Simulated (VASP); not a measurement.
# ZnPt: electron bands, by element

ZnPt (space group P4/mmm, No. 123), a = 2.825 Å and c = 3.463 Å. An LDA calculation by VASP (13 × 13 × 11 k-points). The size of the dots shows how much of each state lies on each element, as shares of the weight projected on atoms.

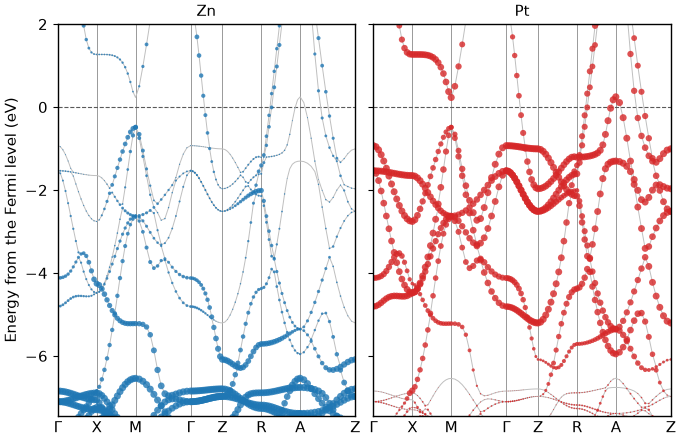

Within 0.3 eV of the Fermi level the states on these lines have 86 % of their weight on Pt and 14 % on Zn. The run leaves out spin–orbit coupling, which for Pt splits and shifts bands noticeably.

Cost of the run (VASP, SCF and bands, LDA, ZnPt, 2 atoms, k-mesh 13×13×11, cutoff 400 eV): 15 s of wall time on 2 MPI ranks of Intel Xeon 6975P-C (Granite Rapids), shared host.
